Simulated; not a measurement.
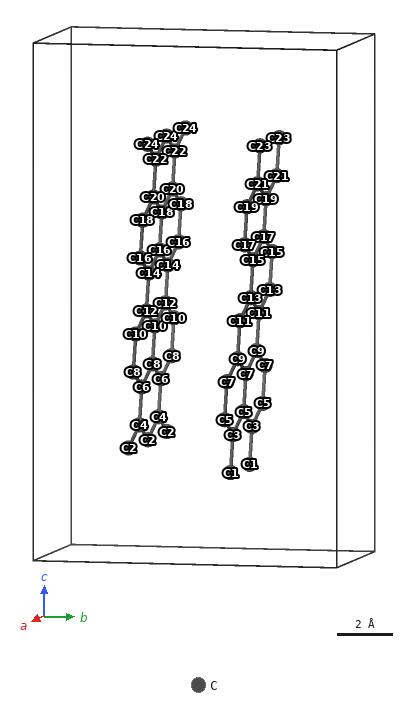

*The input geometry (ball-and-stick view of the 2 repeat of the cell, with the vacuum cut short, seen slightly off an axis; atoms are numbered from 1 in the order of the input). An atom can appear more than once, as a periodic image.*

Near neighbours in the periodic cell (some may lie outside the picture): C has 1 C at 1.42 Å; C has 2 C at 1.42 Å; C has 3 C at 1.42 Å.

# Single-point calculation, with input and output: C (part 1 of 2)

- system: C (slab, 24 atoms in the cell)
- method: DFT PBEsol, scalar-relativistic, plane waves, PAW, no spin polarisation

The structure derives from an entry of the Crystallography Open Database. It belongs to a series of runs on one base structure; here: (1 0 1) slab cut from the bulk. Figures and captions count atoms from 1; the log counts them from 0 in places.

### Input file
```yaml
crystal:
  lattice:
    - [2.4589175861, 0.0, 0.0]
    - [-1.2294587931, 11.1573276152, 0.0]
    - [0.0, 0.0, 27.2724367396]
  atoms:
    - { symbol: C, position: [0.5828026457, 0.1656052915, 0.2750029296] }
    - { symbol: C, position: [0.9232685969, 0.8465371937, 0.3094044241] }
    - { symbol: C, position: [0.5868345591, 0.1736691182, 0.3269529247] }
    - { symbol: C, position: [0.4253079261, 0.8506158522, 0.3353782025] }
    - { symbol: C, position: [0.0888738884, 0.1777477767, 0.3529267032] }
    - { symbol: C, position: [0.4293398395, 0.858679679, 0.3873281976] }
    - { symbol: C, position: [0.0929058017, 0.1858116034, 0.4048766983] }
    - { symbol: C, position: [0.9313791687, 0.8627583375, 0.4133019761] }
    - { symbol: C, position: [0.594945131, 0.1898902619, 0.4308504767] }
    - { symbol: C, position: [0.9354110821, 0.8708221642, 0.4652519712] }
    - { symbol: C, position: [0.5989770443, 0.1979540886, 0.4828004719] }
    - { symbol: C, position: [0.4374504113, 0.8749008227, 0.4912257497] }
    - { symbol: C, position: [0.1010163736, 0.2020327472, 0.5087742503] }
    - { symbol: C, position: [0.4414823247, 0.8829646494, 0.5431757448] }
    - { symbol: C, position: [0.1050482869, 0.2100965739, 0.5607242455] }
    - { symbol: C, position: [0.943521654, 0.8870433079, 0.5691495233] }
    - { symbol: C, position: [0.6070876162, 0.2141752324, 0.5866980239] }
    - { symbol: C, position: [0.9475535673, 0.8951071346, 0.6210995184] }
    - { symbol: C, position: [0.6111195295, 0.2222390591, 0.6386480191] }
    - { symbol: C, position: [0.4495928966, 0.8991857931, 0.6470732968] }
    - { symbol: C, position: [0.1131588588, 0.2263177176, 0.6646217975] }
    - { symbol: C, position: [0.4536248099, 0.9072496199, 0.699023292] }
    - { symbol: C, position: [0.1171907722, 0.2343815443, 0.7165717926] }
    - { symbol: C, position: [0.9556641392, 0.9113282784, 0.7249970704] }
basis:
  ecutwfc: 420
kpoints:
  mp_grid: { grid: [14, 3, 1] }
hamiltonian:
  xc: pbesol
scf:
  occupations: { method: gaussian, width: 0.1 }
output:
  forces: true
  stress: true
  eigenvalues: true
  write_density: true
  write_potential: true
  elf: true
  volumetric_format: npy
efield:
  axis: 3
  dipole_correction: true
  ramp_width: 0.04
```

Launched with:
```bash
dft run input.yaml --threads 2 --pin off --max-ram 5120MiB --backend cpu --events-out ev --progress --plain --runs-dir out
```

### What the program printed
```
Warning: crystal.symmetry: narrowed to the stabiliser of the k-point mesh — unitary ops 2 → 1; excluded 1 operation that carries a point of the 14×3×1 mesh (shift [0, 0, 0]) off the mesh (the run samples exactly the mesh kpoints.mp_grid names, as under crystal.symmetry.detect: false, and its converged state has the mesh's symmetry, not the crystal's; ε∞, the Born charges and the force constants of a linear response (`dielectric:` by the response, `phonons.method: dfpt`) are averaged over those of the crystal's operations that the state keeps within a tolerance, where `mesh_tensors`, `unaveraged_element` or `gamma_mean_max_change_ev_ang2` stands beside them; a row that `dielectric.field_direction` solves alone is averaged likewise, with nothing beside; a Γ-centred mesh of equal divisions is mapped onto itself by every operation and keeps the whole group, as does a half-shifted one under kpoints.further_shifts: images)
Engine: dft, aarch64-unknown-linux-gnu
Pseudopotentials: kind: paw
Pseudopotential: C, paw, valence charge 4, recommended cutoff 420 eV (normal), C.paw
Functional definition: PBEsol
  exchange = pbesol_x
  correlation = pbesol_c
Crystal: 24 atoms, lattice volume = 748.218 Å³
Basis set: ecut = 420 eV, 14583 PW (Γ), exchange–correlation on 36×160×384 points (8 copies of the dense FFT grid, shifted against one another)
Bands: 72, of which v1, the nominal top of the filled ones, is band 48 counted from 1 (47 counted from 0)
Symmetry: 1 space group operations
k-points: 22 of 42 (time reversal used)
Non-local potential: C, projectors of the file, l = 0: 2, l = 1: 2, l = 2: 1
PAW form: soft (Blöchl's): semilocal exchange-correlation on the pseudo side does not see the compensation charge
PAW frozen core: C, regenerated for the run's functional, and the local potential with it (the file was generated under x = pbe(κ = 0.804, μ = 0.2195149727645171), c = pbe(β = 0.06672455060314922))
PAW one-centre angular grid: C, 110 points (default); XC on 64 Gauss nodes
Initial density: superposition of atomic densities (neutral atoms: chi_scale 0, normalization atom), corrected by the library's trained network
Initial wavefunctions: pseudopotential atomic-orbital guess
Functional: x = pbesol(κ = 0.804, μ = 0.12345679012345678), c = pbesol(β = 0.046)
SCF iter   1: F=—  HF=-5904.207807 eV  |F-HF|=—  |Δ(HF+E_count)|=         —  Δρ=2.14e-2  dr2=9.09e0  ethr=1.77e-3  p=0.012 e·Å  D=2.96e-3 V/Å  ΔV_dip=-0.08 eV  dr2_dipole=4.39e-2  V_vac-E_F(+/−)=7.18/7.26 eV  ⟨swp⟩=11.9  Hψ=10690  notcnv=0  defer=237
efield: sawtooth ramp at fractional position 0.9800 (placed from the atoms, in the widest stretch of the axis that holds none; the zero of the levels goes with the place), width 0.0400; the density the first Hamiltonian is built on has a dipole p = 0.012 e·Å; the dipole correction subtracts the counter field D = 2.96e-3 V/Å, which shifts the + side's vacuum level by -0.08 eV against the − side's; the planar-averaged density in the ramp window peaks in size at 7.3e-5 e/Å³
preconditioner: auto → LDOS  [metal: Δε(μ)=0.077 eV  Ē_g=13.640 eV  σ=0.100 eV  W_gap=0.37  n_scr=94 (ndim 8)  ℏωp=13.3 eV  f_vac=0.638  D(μ)=5.74/eV (n_scr^D=34)  β→1.0]
SCF iter   2: F=—  HF=-5909.452346 eV  |F-HF|=—  |Δ(HF+E_count)|=    5.24e0  Δρ=4.59e-2  dr2=6.77e1  ethr=1.77e-3  p=-0.239 e·Å  D=-5.78e-2 V/Å  ΔV_dip=1.58 eV  dr2_dipole=9.28e0  V_vac-E_F(+/−)=7.09/5.51 eV  ⟨swp⟩=3.1  Hψ=3505  notcnv=0  defer=372  recentre
SCF iter   3: F=—  HF=-5904.230185 eV  |F-HF|=—  |Δ(HF+E_count)|=    5.22e0  Δρ=2.18e-2  dr2=2.47e1  ethr=1.77e-3  p=0.051 e·Å  D=1.22e-2 V/Å  ΔV_dip=-0.33 eV  dr2_dipole=1.23e1  V_vac-E_F(+/−)=6.73/7.06 eV  ⟨swp⟩=2.8  Hψ=2867  notcnv=0  defer=316
SCF iter   4: F=—  HF=-5903.868959 eV  |F-HF|=—  |Δ(HF+E_count)|=   3.61e-1  Δρ=1.15e-2  dr2=8.12e0  ethr=1.77e-3  p=-0.044 e·Å  D=-1.05e-2 V/Å  ΔV_dip=0.29 eV  dr2_dipole=5.28e0  V_vac-E_F(+/−)=7.03/6.75 eV  ⟨swp⟩=1.9  Hψ=1881  notcnv=0  defer=302
SCF iter   5: F=—  HF=-5903.770900 eV  |F-HF|=—  |Δ(HF+E_count)|=   9.81e-2  Δρ=5.08e-3  dr2=5.92e-1  ethr=1.77e-3  p=-0.006 e·Å  D=-1.34e-3 V/Å  ΔV_dip=0.04 eV  dr2_dipole=3.44e-1  V_vac-E_F(+/−)=6.96/6.93 eV  ⟨swp⟩=1.0  Hψ=1242  notcnv=0  defer=302
SCF iter   6: F=—  HF=-5903.752489 eV  |F-HF|=—  |Δ(HF+E_count)|=   1.84e-2  Δρ=2.45e-3  dr2=1.01e-1  ethr=6.17e-4  p=0.015 e·Å  D=3.64e-3 V/Å  ΔV_dip=-0.10 eV  dr2_dipole=2.70e-2  V_vac-E_F(+/−)=6.85/6.95 eV  ⟨swp⟩=1.4  Hψ=1771  notcnv=0  defer=334
SCF iter   7: F=—  HF=-5903.748508 eV  |F-HF|=—  |Δ(HF+E_count)|=   3.98e-3  Δρ=1.32e-3  dr2=2.99e-2  ethr=1.06e-4  p=0.019 e·Å  D=4.60e-3 V/Å  ΔV_dip=-0.13 eV  dr2_dipole=6.32e-4  V_vac-E_F(+/−)=6.79/6.92 eV  ⟨swp⟩=1.5  Hψ=1348  notcnv=0  defer=334
SCF iter   8: F=—  HF=-5903.747011 eV  |F-HF|=—  |Δ(HF+E_count)|=   1.50e-3  Δρ=1.34e-3  dr2=6.89e-2  ethr=3.12e-5  p=0.016 e·Å  D=3.93e-3 V/Å  ΔV_dip=-0.11 eV  dr2_dipole=3.73e-2  V_vac-E_F(+/−)=6.75/6.86 eV  ⟨swp⟩=2.3  Hψ=1611  notcnv=0  defer=334  recentre
SCF iter   9: F=—  HF=-5903.745965 eV  |F-HF|=—  |Δ(HF+E_count)|=   1.05e-3  Δρ=6.37e-4  dr2=6.19e-3  ethr=3.12e-5  p=0.020 e·Å  D=4.78e-3 V/Å  ΔV_dip=-0.13 eV  dr2_dipole=6.16e-4  V_vac-E_F(+/−)=6.75/6.88 eV  ⟨swp⟩=1.0  Hψ=1297  notcnv=0  defer=338
SCF iter  10: F=—  HF=-5903.745628 eV  |F-HF|=—  |Δ(HF+E_count)|=   3.37e-4  Δρ=3.42e-4  dr2=3.90e-3  ethr=6.45e-6  p=0.021 e·Å  D=5.01e-3 V/Å  ΔV_dip=-0.14 eV  dr2_dipole=1.01e-3  V_vac-E_F(+/−)=6.73/6.86 eV  ⟨swp⟩=2.1  Hψ=2035  notcnv=0  defer=338
SCF iter  11: F=—  HF=-5903.745510 eV  |F-HF|=—  |Δ(HF+E_count)|=   1.18e-4  Δρ=3.36e-4  dr2=3.83e-3  ethr=4.06e-6  p=0.020 e·Å  D=4.93e-3 V/Å  ΔV_dip=-0.13 eV  dr2_dipole=1.86e-3  V_vac-E_F(+/−)=6.73/6.86 eV  ⟨swp⟩=1.0  Hψ=1327  notcnv=0  defer=338
SCF iter  12: F=—  HF=-5903.745478 eV  |F-HF|=—  |Δ(HF+E_count)|=   3.20e-5  Δρ=2.04e-4  dr2=1.41e-3  ethr=3.99e-6  p=0.021 e·Å  D=5.02e-3 V/Å  ΔV_dip=-0.14 eV  dr2_dipole=7.33e-4  V_vac-E_F(+/−)=6.73/6.87 eV  ⟨swp⟩=1.0  Hψ=1243  notcnv=0  defer=338
SCF iter  13: F=—  HF=-5903.745455 eV  |F-HF|=—  |Δ(HF+E_count)|=   2.37e-5  Δρ=8.12e-5  dr2=1.42e-4  ethr=1.46e-6  p=0.021 e·Å  D=5.12e-3 V/Å  ΔV_dip=-0.14 eV  dr2_dipole=4.89e-5  V_vac-E_F(+/−)=6.73/6.87 eV  ⟨swp⟩=1.0  Hψ=1243  notcnv=0  defer=338
SCF iter  14: F=—  HF=-5903.745450 eV  |F-HF|=—  |Δ(HF+E_count)|=   5.08e-6  Δρ=2.85e-5  dr2=9.42e-6  ethr=1.48e-7  p=0.021 e·Å  D=5.17e-3 V/Å  ΔV_dip=-0.14 eV  dr2_dipole=2.12e-8  V_vac-E_F(+/−)=6.73/6.87 eV  ⟨swp⟩=2.5  Hψ=1727  notcnv=0  defer=338
SCF iter  15: F=—  HF=-5903.745392 eV  |F-HF|=—  |Δ(HF+E_count)|=   5.79e-5  Δρ=1.59e-5  dr2=3.97e-6  ethr=9.81e-9  p=0.021 e·Å  D=5.18e-3 V/Å  ΔV_dip=-0.14 eV  dr2_dipole=5.72e-7  V_vac-E_F(+/−)=6.73/6.87 eV  ⟨swp⟩=2.1  Hψ=2224  notcnv=0  defer=338
SCF iter  16: F=—  HF=-5903.745393 eV  |F-HF|=—  |Δ(HF+E_count)|=   1.27e-6  Δρ=8.10e-6  dr2=1.14e-6  ethr=4.13e-9  p=0.021 e·Å  D=5.19e-3 V/Å  ΔV_dip=-0.14 eV  dr2_dipole=1.07e-7  V_vac-E_F(+/−)=6.73/6.88 eV  ⟨swp⟩=1.8  Hψ=1304  notcnv=0  defer=338
SCF iter  17: F=—  HF=-5903.745394 eV  |F-HF|=—  |Δ(HF+E_count)|=   5.51e-7  Δρ=4.58e-6  dr2=3.04e-7  ethr=1.18e-9  p=0.022 e·Å  D=5.20e-3 V/Å  ΔV_dip=-0.14 eV  dr2_dipole=2.42e-8  V_vac-E_F(+/−)=6.73/6.88 eV  ⟨swp⟩=2.0  Hψ=1873  notcnv=0  defer=338
SCF iter  18: F=-5903.745394 eV  HF=-5903.745394 eV  |F-HF|=8.87e-8  |Δ(HF+E_count)|=   1.21e-7  Δρ=1.90e-6  dr2=4.24e-8  ethr=1.04e-10  p=0.022 e·Å  D=5.21e-3 V/Å  ΔV_dip=-0.14 eV  dr2_dipole=7.77e-11  V_vac-E_F(+/−)=6.73/6.88 eV  ⟨swp⟩=32.8  Hψ=17871  notcnv=0
SCF 1 converged in 18 iterations: F = -5903.745394 eV  dr2 = 4.24e-8
  greatest PAW one-centre occupation: 0.714 electrons in one spin orbital (limit 2), on the C atom at site 0 (counted from 0), in its partial waves of l = 0
```

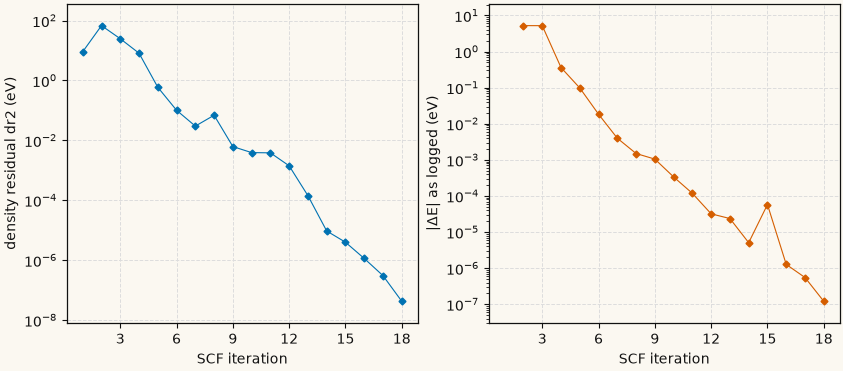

*Convergence of the self-consistent field: density residual dr2 and size of the energy change against the SCF iteration.*

The residual falls unevenly and jumps up by a factor of two or more 2 times on the way down.

```
WARN: The output density's exchange-correlation potential varies sharply where the density is thin. Do not read a vacuum level from v_tot or v_xc, or from such a field of the output density. On a cell that repeats whose density bears no net charge and no dipole along the vacuum's axis use v_es (v_loc + v_h of the components); under efield.dipole_correction with no amplitude use v_es + v_field, which holds any external_charges[].barrier, or the levels of the report's work_function block, which leave it out; under a non-zero efield.amplitude the vacuum is tilted and has no level; on a cell that repeats and bears such a dipole with no correction it is tilted too, and efield.dipole_correction with no amplitude gives each side of its ramp a level where efield: is served; in a cell that repeats whose density bears a net charge (total_charge, or a fill off its count) it is curved and has none; of a slab under crystal.periodic whose density bears no net charge use v_es, which has a level on each side, short of where the two are joined; of another it falls or rises all the way out and has none; of a slab beside external_charges read slab_vacuum_level instead, which it has where they leave it neutral. The grid or the basis barely resolves most such structure, and the values can differ between equally converged runs; as a rule a tighter scf.convergence.dr2_threshold does not remove it. Where the density itself ripples (under the LDA too) a higher basis.ecutwfc lessens it. The files hold the spikes' plane waves up to the density's cutoff. Files: v_tot_of_output_density and the like, and their columns of v_z.tsv (output.write_potential); v_xc_of_output_density and the like, and their columns of v_comp_z.tsv (output.write_potential_components). Measured: with its Gaussian average of σ = 0.25 Å subtracted twice, the exchange-correlation potential is over 0.1 eV at 8936 of the grid points where the equally averaged density (valence and model cores) is under 1e-3 e/Å³, and 1.05 eV at the most among them, at an averaged density of 3.5e-5 e/Å³. The input density's (outcome.potential() and, of a run that writes arrays, v_tot and v_xc) is over 0.1 eV, so measured, at 8919 points of its own thin density, 1.01 eV at the most. See output.write_potential in the manual, Limitations
SCF converged after 18 iterations
Free energy (F): -5903.745394 eV
Harris-Foulkes:  -5903.745394 eV  (|F-HF|=8.87e-8)
Internal energy: -5903.689037 eV  (E = F + TS)
E sigma→0 (E₀):  -5903.717215 eV
```

Timing: the PBEsol single point behind this (24 atoms in its input) took 2.9 min (wall time) on 2 threads of Arm Neoverse V1, with a peak memory of 1.5 GiB. The host was shared, and the program was a development build.
